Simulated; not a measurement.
Geometry relaxation of Al6Zn5O5 (part 1 of 4)

- system: Al6Zn5O5 (interface cell, 32 atoms in the cell)
- method: DFT PBE, scalar-relativistic, plane waves, PAW, no spin polarisation

The structure derives from an entry of the Crystallography Open Database. It belongs to a series of runs on one base structure; here: film shifted by (0.5, 0.5) in the plane.

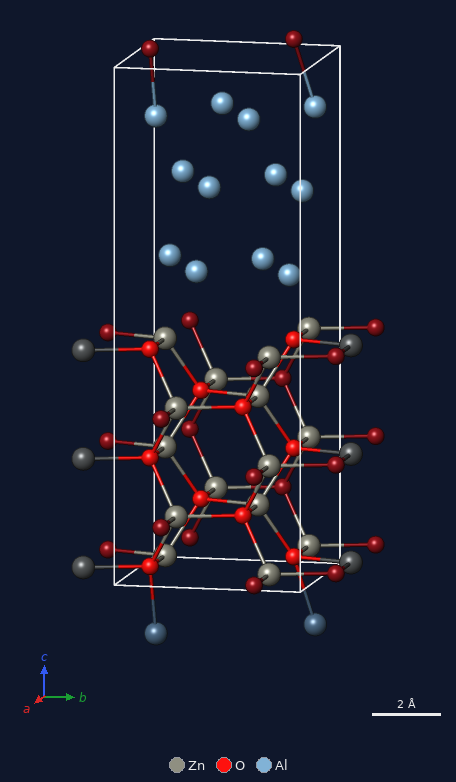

**Figure 1.** The structure as given in the input (ball-and-stick view of the cell of the calculation, seen slightly off an axis; neighbours outside the cell are drawn fainter).

**The input**
```yaml
crystal:
  lattice:
    - [5.2931304608, 0.0, 0.0]
    - [0.0, 5.6802178802, 0.0]
    - [0.0, 0.0, 15.6370942347]
  atoms:
    - { symbol: Zn, position: [0.0015026879, -0.1666666667, 0.0319752502] }
    - { symbol: Zn, position: [0.5015026879, 0.1666666667, 0.0319752502] }
    - { symbol: O, position: [0.3805973121, -0.1666666667, 0.0319752502] }
    - { symbol: O, position: [0.8805973121, 0.1666666667, 0.0319752502] }
    - { symbol: Zn, position: [0.0015026879, -0.6666666667, 0.136837294] }
    - { symbol: Zn, position: [0.5015026879, -0.3333333333, 0.136837294] }
    - { symbol: O, position: [0.3805973121, -0.6666666667, 0.136837294] }
    - { symbol: O, position: [0.8805973121, -0.3333333333, 0.136837294] }
    - { symbol: Zn, position: [0.0015026879, -1.1666666667, 0.2416993378] }
    - { symbol: Zn, position: [0.5015026879, -0.8333333333, 0.2416993378] }
    - { symbol: O, position: [0.3805973121, -1.1666666667, 0.2416993378] }
    - { symbol: O, position: [0.8805973121, -0.8333333333, 0.2416993378] }
    - { symbol: Zn, position: [0.0015026879, -1.6666666667, 0.3465613817] }
    - { symbol: Zn, position: [0.5015026879, -1.3333333333, 0.3465613817] }
    - { symbol: O, position: [0.3805973121, -1.6666666667, 0.3465613817] }
    - { symbol: O, position: [0.8805973121, -1.3333333333, 0.3465613817] }
    - { symbol: Zn, position: [0.0015026879, -2.1666666667, 0.4514234255] }
    - { symbol: Zn, position: [0.5015026879, -1.8333333333, 0.4514234255] }
    - { symbol: O, position: [0.3805973121, -2.1666666667, 0.4514234255] }
    - { symbol: O, position: [0.8805973121, -1.8333333333, 0.4514234255] }
    - { symbol: Al, position: [1.3805973121, -1.3333333333, 0.6049046263] }
    - { symbol: Al, position: [1.8805973121, -1.0833333333, 0.6049046263] }
    - { symbol: Al, position: [1.3805973121, -1.8333333333, 0.6049046263] }
    - { symbol: Al, position: [1.8805973121, -1.5833333333, 0.6049046263] }
    - { symbol: Al, position: [1.0568627996, -1.3333333333, 0.7493733979] }
    - { symbol: Al, position: [1.5568627996, -1.0833333333, 0.7493733979] }
    - { symbol: Al, position: [1.0568627996, -1.8333333333, 0.7493733979] }
    - { symbol: Al, position: [1.5568627996, -1.5833333333, 0.7493733979] }
    - { symbol: Al, position: [0.7331282872, -1.3333333333, 0.8938421695] }
    - { symbol: Al, position: [1.2331282872, -1.0833333333, 0.8938421695] }
    - { symbol: Al, position: [0.7331282872, -1.8333333333, 0.8938421695] }
    - { symbol: Al, position: [1.2331282872, -1.5833333333, 0.8938421695] }
basis:
  ecutwfc: 420
kpoints:
  mp_grid: { grid: [7, 6, 2] }
hamiltonian:
  xc: pbe
scf:
  occupations: { method: gaussian, width: 0.1 }
output:
  forces: true
  stress: true
  eigenvalues: true
  populations: true
  write_density: true
  write_potential: true
  elf: true
  volumetric_format: npy
relax:
  adjacent_minimum: "off"
  f_tol: 0.02
  max_steps: 70
  cell: { fix: [a, b, gamma, alpha, beta], stress_tol: 0.15 }
```

Command:
```bash
dft run input.yaml --threads 4 --pin off --max-ram 10240MiB --backend cpu --events-out ev --progress --plain --runs-dir out
```

**Output**
```
Engine: dft, x86_64-unknown-linux-gnu
Pseudopotentials: kind: paw
Pseudopotential: Zn, paw, valence charge 12, recommended cutoff 420 eV (normal), Zn.paw
Pseudopotential: O, paw, valence charge 6, recommended cutoff 420 eV (normal), O.paw
Pseudopotential: Al, paw, valence charge 3, recommended cutoff 420 eV (normal), Al.paw
Functional definition: PBE
  parameter kappa = 0.804
  parameter beta = 0.06672455060314922
  exchange = pbe_x(kappa = kappa, mu = beta*pi^2/3)
  correlation = pbe_c(beta = beta)
Crystal: 32 atoms, lattice volume = 470.147 Å³
Basis set: ecut = 420 eV, 9139 PW (Γ), exchange–correlation on 72×80×216 points (8 copies of the dense FFT grid, shifted against one another)
Bands: 140, of which v1, the nominal top of the filled ones, is band 108 counted from 1 (107 counted from 0)
Symmetry: 1 space group operations
Space group: P1 (ITA 1), of the structure as read, at distance tolerance 7.8e-5 Å
k-points: 44 of 84 (time reversal used)
Non-local potential: Zn, projectors of the file, l = 0: 2, l = 1: 2, l = 2: 3, l = 3: 1
Non-local potential: O, projectors of the file, l = 0: 2, l = 1: 2, l = 2: 1
Non-local potential: Al, projectors of the file, l = 0: 2, l = 1: 2, l = 2: 1
PAW form: soft (Blöchl's): semilocal exchange-correlation on the pseudo side does not see the compensation charge
PAW one-centre angular grid: Zn, 590 points (default); XC on 64 Gauss nodes
PAW one-centre angular grid: O, 110 points (default); XC on 64 Gauss nodes
PAW one-centre angular grid: Al, 110 points (default); XC on 64 Gauss nodes
Initial density: superposition of atomic densities (neutral atoms: chi_scale 0, normalization atom), corrected by the library's trained network
Initial wavefunctions: pseudopotential atomic-orbital guess
Functional: x = pbe(κ = 0.804, μ = 0.2195149727645171), c = pbe(β = 0.06672455060314922)
SCF iter   1: F=—  HF=-45313.505042 eV  |F-HF|=—  |Δ(HF+E_count)|=         —  Δρ=2.26e-3  dr2=5.47e-2  ethr=1.77e-3  ⟨swp⟩=6.0  Hψ=26286  notcnv=0  defer=407
preconditioner: auto → Kerker (q_TF=auto, 2.397 Å⁻¹)  [metal: Δε(μ)=0.033 eV  Ē_g=10.034 eV  σ=0.100 eV  W_gap=0.18  n_scr=102 (ndim 8)  ℏωp=25.2 eV  f_vac=0.003  D(μ)=7.56/eV (n_scr^D=48)]
SCF iter   2: F=—  HF=-45313.504268 eV  |F-HF|=—  |Δ(HF+E_count)|=   7.74e-4  Δρ=1.19e-3  dr2=2.29e-2  ethr=2.53e-5  ⟨swp⟩=1.8  Hψ=9940  notcnv=0  defer=462
SCF iter   3: F=—  HF=-45313.502852 eV  |F-HF|=—  |Δ(HF+E_count)|=   1.42e-3  Δρ=8.65e-4  dr2=5.47e-3  ethr=1.06e-5  ⟨swp⟩=2.0  Hψ=9221  notcnv=0  defer=462
SCF iter   4: F=—  HF=-45313.501261 eV  |F-HF|=—  |Δ(HF+E_count)|=   1.59e-3  Δρ=2.67e-4  dr2=1.24e-3  ethr=2.53e-6  ⟨swp⟩=2.0  Hψ=9306  notcnv=0  defer=462
SCF iter   5: F=—  HF=-45313.501179 eV  |F-HF|=—  |Δ(HF+E_count)|=   8.12e-5  Δρ=1.14e-4  dr2=6.63e-4  ethr=5.75e-7  ⟨swp⟩=1.5  Hψ=6946  notcnv=0  defer=462
SCF iter   6: F=—  HF=-45313.501109 eV  |F-HF|=—  |Δ(HF+E_count)|=   7.00e-5  Δρ=6.59e-5  dr2=3.48e-4  ethr=3.07e-7  ⟨swp⟩=2.2  Hψ=8528  notcnv=0  defer=462
SCF iter   7: F=—  HF=-45313.501080 eV  |F-HF|=—  |Δ(HF+E_count)|=   2.98e-5  Δρ=4.92e-5  dr2=1.51e-4  ethr=1.61e-7  ⟨swp⟩=1.2  Hψ=5512  notcnv=0  defer=462
SCF iter   8: F=—  HF=-45313.501076 eV  |F-HF|=—  |Δ(HF+E_count)|=   3.56e-6  Δρ=8.90e-5  dr2=7.55e-5  ethr=6.98e-8  ⟨swp⟩=2.0  Hψ=9044  notcnv=0  defer=462
SCF iter   9: F=—  HF=-45313.501323 eV  |F-HF|=—  |Δ(HF+E_count)|=   2.47e-4  Δρ=2.81e-5  dr2=2.52e-5  ethr=3.49e-8  ⟨swp⟩=2.0  Hψ=9168  notcnv=0  defer=462
SCF iter  10: F=—  HF=-45313.501320 eV  |F-HF|=—  |Δ(HF+E_count)|=   2.35e-6  Δρ=1.13e-5  dr2=3.16e-6  ethr=1.17e-8  ⟨swp⟩=2.5  Hψ=7560  notcnv=0  defer=462
SCF iter  11: F=—  HF=-45313.501320 eV  |F-HF|=—  |Δ(HF+E_count)|=   1.58e-7  Δρ=8.46e-6  dr2=5.69e-7  ethr=1.46e-9  ⟨swp⟩=2.0  Hψ=8812  notcnv=0  defer=462
SCF iter  12: F=—  HF=-45313.501320 eV  |F-HF|=—  |Δ(HF+E_count)|=   8.93e-9  Δρ=6.29e-6  dr2=3.10e-7  ethr=2.63e-10  ⟨swp⟩=2.0  Hψ=9172  notcnv=0  defer=462
SCF iter  13: F=—  HF=-45313.501320 eV  |F-HF|=—  |Δ(HF+E_count)|=   7.65e-8  Δρ=2.13e-6  dr2=1.11e-7  ethr=1.43e-10  ⟨swp⟩=2.0  Hψ=8948  notcnv=0  defer=462
SCF iter  14: F=-45313.501320 eV  HF=-45313.501320 eV  |F-HF|=3.55e-8  |Δ(HF+E_count)|=   6.44e-9  Δρ=9.53e-7  dr2=3.77e-8  ethr=4.63e-11  ⟨swp⟩=16.4  Hψ=48226  notcnv=0
SCF 1 converged in 14 iterations: F = -45313.501320 eV  dr2 = 3.77e-8
  greatest PAW one-centre occupation: 0.987 electrons in one spin orbital (limit 2), on the Zn atom at site 17 (counted from 0), in its partial waves of l = 2
relax step   1: F+E_penalty+E_count = -45313.50131997 eV  Δ(F+E_penalty+E_count) = +0.000e0 eV  max|allowed force component| = 1.071e0 eV/Å  Δτ_max = 0.0000 Å  P = -1.462 GPa  Ω = 470.147 Å³  fix = [a, b, alpha, beta, gamma]  reactions: a -3.361, b -1.052 GPa; alpha -0.569, beta +1.667, gamma -0.137 GPa/rad  (14 SCF iters, dr2 threshold 1.00e-7 eV, accepted)
Crystal: 32 atoms, lattice volume = 470.035 Å³
Basis set: ecut = 420 eV, 9131 PW (Γ), exchange–correlation on 72×80×216 points (8 copies of the dense FFT grid, shifted against one another)
Initial density: handed on by an earlier stage of this run
Initial wavefunctions: those handed on with the density
iter 1 solved again at ethr=1.48e-4 eV; its pass at ethr=3.10e-3 eV (dr2=3.19e-1 eV) is discarded
SCF iter   1: F=—  HF=-45314.290616 eV  |F-HF|=—  |Δ(HF+E_count)|=         —  Δρ=6.87e-3  dr2=3.01e-1  ethr=1.48e-4  ⟨swp⟩=3.3  Hψ=25781  notcnv=0
preconditioner: auto → Kerker (q_TF=auto, 2.397 Å⁻¹)  [metal: Δε(μ)=0.016 eV  Ē_g=10.134 eV  σ=0.100 eV  W_gap=0.09  n_scr=102 (ndim 8)  ℏωp=25.2 eV  f_vac=0.001  D(μ)=6.30/eV (n_scr^D=26)]
SCF iter   2: F=—  HF=-45314.252192 eV  |F-HF|=—  |Δ(HF+E_count)|=   3.84e-2  Δρ=3.61e-3  dr2=1.24e-1  ethr=1.39e-4  ⟨swp⟩=1.0  Hψ=6160  notcnv=0
SCF iter   3: F=—  HF=-45314.236001 eV  |F-HF|=—  |Δ(HF+E_count)|=   1.62e-2  Δρ=1.11e-3  dr2=1.51e-2  ethr=5.72e-5  ⟨swp⟩=2.1  Hψ=9339  notcnv=0
SCF iter   4: F=—  HF=-45314.233642 eV  |F-HF|=—  |Δ(HF+E_count)|=   2.36e-3  Δρ=5.79e-4  dr2=5.45e-3  ethr=7.01e-6  ⟨swp⟩=2.0  Hψ=9230  notcnv=0
SCF iter   5: F=—  HF=-45314.232885 eV  |F-HF|=—  |Δ(HF+E_count)|=   7.57e-4  Δρ=1.55e-4  dr2=1.90e-3  ethr=2.52e-6  ⟨swp⟩=2.0  Hψ=7564  notcnv=0
SCF iter   6: F=—  HF=-45314.233136 eV  |F-HF|=—  |Δ(HF+E_count)|=   2.51e-4  Δρ=9.34e-5  dr2=6.14e-4  ethr=8.82e-7  ⟨swp⟩=1.0  Hψ=6160  notcnv=0
SCF iter   7: F=—  HF=-45314.233078 eV  |F-HF|=—  |Δ(HF+E_count)|=   5.81e-5  Δρ=6.79e-5  dr2=7.38e-5  ethr=2.84e-7  ⟨swp⟩=1.0  Hψ=6160  notcnv=0
SCF iter   8: F=—  HF=-45314.233076 eV  |F-HF|=—  |Δ(HF+E_count)|=   2.05e-6  Δρ=7.75e-5  dr2=3.18e-5  ethr=3.42e-8  ⟨swp⟩=2.0  Hψ=10278  notcnv=0
SCF iter   9: F=—  HF=-45314.233063 eV  |F-HF|=—  |Δ(HF+E_count)|=   1.28e-5  Δρ=1.67e-5  dr2=4.75e-6  ethr=1.47e-8  ⟨swp⟩=2.0  Hψ=10076  notcnv=0
SCF iter  10: F=-45314.233062 eV  HF=-45314.233063 eV  |F-HF|=4.92e-7  |Δ(HF+E_count)|=   3.05e-7  Δρ=7.06e-6  dr2=8.99e-7  ethr=1.48e-9  ⟨swp⟩=14.7  Hψ=48865  notcnv=0
SCF 2 converged in 10 iterations: F = -45314.233062 eV  dr2 = 8.99e-7
  greatest PAW one-centre occupation: 0.987 electrons in one spin orbital (limit 2), on the Zn atom at site 16 (counted from 0), in its partial waves of l = 2
relax step   2: F+E_penalty+E_count = -45314.23306202 eV  Δ(F+E_penalty+E_count) = -7.317e-1 eV  max|allowed force component| = 1.022e0 eV/Å  Δτ_max = 0.1949 Å  P = -1.734 GPa  Ω = 470.035 Å³  energy of the carried Pulay correction = +2.684e-4 eV  fix = [a, b, alpha, beta, gamma]  reactions: a -2.979, b -1.200 GPa; alpha -0.868, beta +1.910, gamma -0.140 GPa/rad  (10 SCF iters, dr2 threshold 3.20e-6 eV, accepted)
[... from here on the SCF iterations and repeated set-up lines of each step are left out, up to the last step ...]
SCF 3 converged in 11 iterations: F = -45314.990412 eV  dr2 = 2.95e-6
relax step   3: F+E_penalty+E_count = -45314.99041237 eV  Δ(F+E_penalty+E_count) = -7.574e-1 eV  max|allowed force component| = 9.348e-1 eV/Å  Δτ_max = 0.1950 Å  P = -1.260 GPa  Ω = 467.268 Å³  energy of the carried Pulay correction = +6.933e-3 eV  fix = [a, b, alpha, beta, gamma]  reactions: a -2.013, b -0.899 GPa; alpha -1.062, beta +2.141, gamma -0.137 GPa/rad  (11 SCF iters, dr2 threshold 3.20e-6 eV, accepted)
SCF 4 converged in 12 iterations: F = -45315.627289 eV  dr2 = 1.89e-6
relax step   4: F+E_penalty+E_count = -45315.62728902 eV  Δ(F+E_penalty+E_count) = -6.369e-1 eV  max|allowed force component| = 6.275e-1 eV/Å  Δτ_max = 0.2000 Å  P = -0.995 GPa  Ω = 466.965 Å³  energy of the carried Pulay correction = +7.663e-3 eV  fix = [a, b, alpha, beta, gamma]  reactions: a -1.293, b -1.103 GPa; alpha -0.640, beta +2.020, gamma -0.067 GPa/rad  (12 SCF iters, dr2 threshold 3.20e-6 eV, accepted)
SCF 5 converged in 12 iterations: F = -45316.164017 eV  dr2 = 1.78e-6
relax step   5: F+E_penalty+E_count = -45316.16401685 eV  Δ(F+E_penalty+E_count) = -5.367e-1 eV  max|allowed force component| = 6.185e-1 eV/Å  Δτ_max = 0.1963 Å  P = -0.214 GPa  Ω = 465.963 Å³  energy of the carried Pulay correction = +1.009e-2 eV  fix = [a, b, alpha, beta, gamma]  reactions: a -0.561, b -1.090 GPa; alpha -0.167, beta +1.724, gamma -0.032 GPa/rad  (12 SCF iters, dr2 threshold 3.20e-6 eV, accepted)
SCF 6 converged in 11 iterations: F = -45316.653802 eV  dr2 = 2.04e-6
relax step   6: F+E_penalty+E_count = -45316.65380237 eV  Δ(F+E_penalty+E_count) = -4.898e-1 eV  max|allowed force component| = 4.453e-1 eV/Å  Δτ_max = 0.2000 Å  P = -0.482 GPa  Ω = 468.717 Å³  energy of the carried Pulay correction = +3.437e-3 eV  fix = [a, b, alpha, beta, gamma]  reactions: a -0.439, b -1.611 GPa; alpha -0.072, beta +1.152, gamma -0.015 GPa/rad  (11 SCF iters, dr2 threshold 3.20e-6 eV, accepted)
SCF 7 converged in 10 iterations: F = -45317.065687 eV  dr2 = 3.16e-6
relax step   7: F+E_penalty+E_count = -45317.06568676 eV  Δ(F+E_penalty+E_count) = -4.119e-1 eV  max|allowed force component| = 3.965e-1 eV/Å  Δτ_max = 0.1950 Å  P = -0.905 GPa  Ω = 471.484 Å³  energy of the carried Pulay correction = -3.204e-3 eV  fix = [a, b, alpha, beta, gamma]  reactions: a -0.431, b -2.102 GPa; alpha -0.166, beta +0.615, gamma -0.030 GPa/rad  (10 SCF iters, dr2 threshold 3.20e-6 eV, accepted)
SCF 8 converged in 13 iterations: F = -45317.340443 eV  dr2 = 3.10e-6
relax step   8: F+E_penalty+E_count = -45317.34044278 eV  Δ(F+E_penalty+E_count) = -2.748e-1 eV  max|allowed force component| = 1.848e-1 eV/Å  Δτ_max = 0.2000 Å  P = -0.804 GPa  Ω = 470.882 Å³  energy of the carried Pulay correction = -1.762e-3 eV  fix = [a, b, alpha, beta, gamma]  reactions: a -0.209, b -2.136 GPa; alpha -0.095, beta +0.152, gamma +0.009 GPa/rad  (13 SCF iters, dr2 threshold 3.20e-6 eV, accepted)
SCF 9 converged in 12 iterations: F = -45317.406014 eV  dr2 = 9.96e-7
relax step   9: F+E_penalty+E_count = -45317.40601375 eV  Δ(F+E_penalty+E_count) = -6.557e-2 eV  max|allowed force component| = 5.274e-2 eV/Å  Δτ_max = 0.1536 Å  P = -0.887 GPa  Ω = 472.185 Å³  energy of the carried Pulay correction = -4.882e-3 eV  fix = [a, b, alpha, beta, gamma]  reactions: a -0.373, b -2.079 GPa; alpha -0.005, beta -0.093, gamma +0.024 GPa/rad  (12 SCF iters, dr2 threshold 2.13e-6 eV, accepted)
SCF 10 converged in 13 iterations: F = -45317.410453 eV  dr2 = 8.79e-8
relax step  10: F+E_penalty+E_count = -45317.41045320 eV  Δ(F+E_penalty+E_count) = -4.439e-3 eV  max|allowed force component| = 8.800e-2 eV/Å  Δτ_max = 0.0669 Å  P = -0.486 GPa  Ω = 470.238 Å³  energy of the carried Pulay correction = -2.194e-4 eV  fix = [a, b, alpha, beta, gamma]  (13 SCF iters, dr2 threshold 1.74e-7 eV, rejected (line search))
SCF 11 converged in 15 iterations: F = -45317.411337 eV  dr2 = 1.85e-9
relax step  11: F+E_penalty+E_count = -45317.41133750 eV  Δ(F+E_penalty+E_count) = -5.324e-3 eV  max|allowed force component| = 6.867e-3 eV/Å  Δτ_max = 0.0335 Å  P = -0.700 GPa  Ω = 471.403 Å³  energy of the carried Pulay correction = -3.011e-3 eV  fix = [a, b, alpha, beta, gamma]  reactions: a -0.217, b -1.866 GPa; alpha +0.000, beta -0.105, gamma +0.023 GPa/rad  (15 SCF iters, accepted)
Initial wavefunctions: pseudopotential atomic-orbital guess (no wavefunctions were taken with the density)
iter 1 solved again at ethr=2.99e-7 eV; its pass at ethr=3.10e-3 eV (dr2=6.46e-4 eV) is discarded
SCF iter   1: F=—  HF=-45317.413911 eV  |F-HF|=—  |Δ(HF+E_count)|=         —  Δρ=8.77e-5  dr2=1.15e-6  ethr=2.99e-7  ⟨swp⟩=3.3  Hψ=42695  notcnv=0
preconditioner: auto → Kerker (q_TF=auto, 2.396 Å⁻¹)  [metal: Δε(μ)=0.010 eV  Ē_g=10.451 eV  σ=0.100 eV  W_gap=0.06  n_scr=102 (ndim 8)  ℏωp=25.1 eV  f_vac=0.001  D(μ)=5.64/eV (n_scr^D=26)]
SCF iter   2: F=—  HF=-45317.414301 eV  |F-HF|=—  |Δ(HF+E_count)|=   3.89e-4  Δρ=4.47e-5  dr2=4.02e-7  ethr=5.34e-10  ⟨swp⟩=2.0  Hψ=10946  notcnv=0
SCF iter   3: F=—  HF=-45317.414374 eV  |F-HF|=—  |Δ(HF+E_count)|=   7.35e-5  Δρ=1.57e-5  dr2=4.53e-8  ethr=1.86e-10  ⟨swp⟩=2.8  Hψ=11858  notcnv=0
SCF iter   4: F=—  HF=-45317.414384 eV  |F-HF|=—  |Δ(HF+E_count)|=   1.03e-5  Δρ=1.35e-6  dr2=6.06e-9  ethr=2.10e-11  ⟨swp⟩=2.0  Hψ=10571  notcnv=0
SCF iter   5: F=-45317.414384 eV  HF=-45317.414384 eV  |F-HF|=1.31e-10  |Δ(HF+E_count)|=   2.40e-9  Δρ=4.60e-7  dr2=5.99e-10  ethr=1.33e-12  ⟨swp⟩=11.0  Hψ=36398  notcnv=0
SCF 12 converged in 5 iterations: F = -45317.414384 eV  dr2 = 5.99e-10
relax step  12: F+E_penalty+E_count = -45317.41438448 eV  Δ(F+E_penalty+E_count) = -3.047e-3 eV  max|allowed force component| = 6.848e-3 eV/Å  Δτ_max = 0.0000 Å  P = -0.698 GPa  Ω = 471.403 Å³  fix = [a, b, alpha, beta, gamma]  reactions: a -0.214, b -1.868 GPa; alpha -0.000, beta -0.105, gamma +0.023 GPa/rad  stress off target by 1.20e-2 GPa on what of the cell is left free  SCF on the basis re-selected at this cell (its energy is not comparable with the rows above)  (5 SCF iters)
```

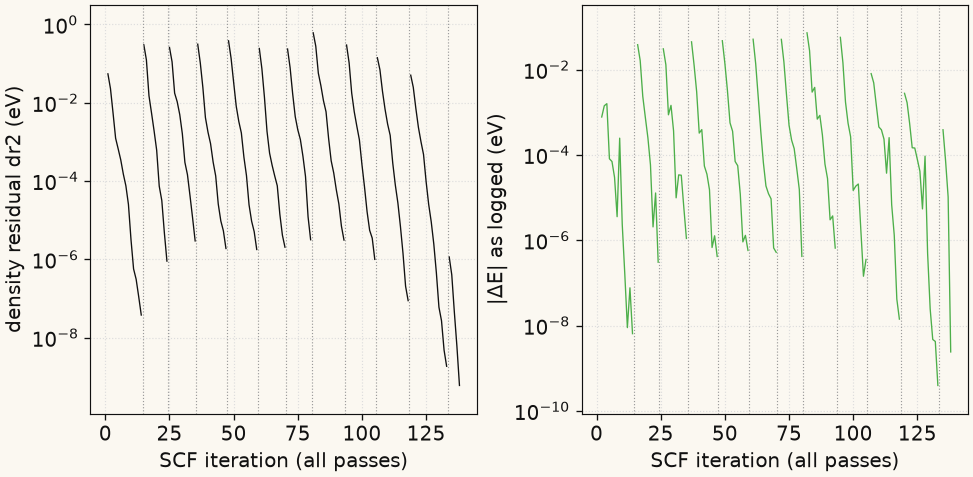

**Figure 2.** Convergence of the self-consistent field: density residual dr2 and size of the energy change against the SCF iteration. The dotted lines part the SCF passes of the relaxation: geometry steps, rejected trials and re-solves on a re-selected basis. The 12 passes take 5 to 15 iterations each, 138 in all.

Timing: the PBE cell relaxation behind this (32 atoms in its input) took 17 min on 4 threads of Intel Xeon Platinum 8488C (Sapphire Rapids), with a peak memory of 3.1 GiB. The host was shared, and the program was a development build.
